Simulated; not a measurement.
# MoTe₂ and WTe₂: how the bands change down the column

MoTe₂ and WTe₂ in single layers of one structure, both calculated with the LDA functional and spin–orbit coupling. They differ in one element alone, Mo and W, which stand in one column of the periodic table. Each panel has its zero at its own valence-band top.

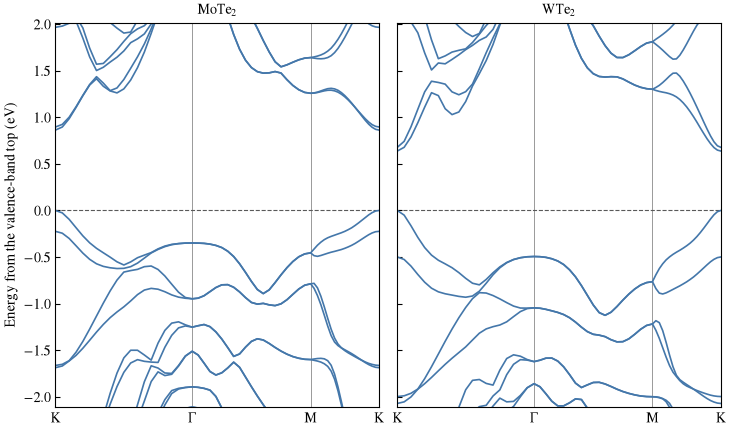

| compound | a (Å) | gap on the path (eV) | kind | valence top | conduction bottom |
| --- | --- | --- | --- | --- | --- |
| MoTe₂ | 3.56 | 0.86 | direct | K | K |
| WTe₂ | 3.56 | 0.64 | direct | K | K |

From MoTe₂ to WTe₂ the gap falls, from 0.86 to 0.64 eV. Both gaps are direct on this path. Spin–orbit coupling is included.

Wall times of the underlying runs (SCF and bands, LDA, spin-orbit, 3 atoms, k-mesh 12×12×1, cutoff 420 eV), on shared hosts:

| formula | hardware | wall time |
| --- | --- | --- |
| Te2Mo | 4 threads of Intel Xeon 6975P-C (Granite Rapids) | 34 s |
| Te2W | 4 threads of Intel Xeon Platinum 8488C (Sapphire Rapids) | 45 s |
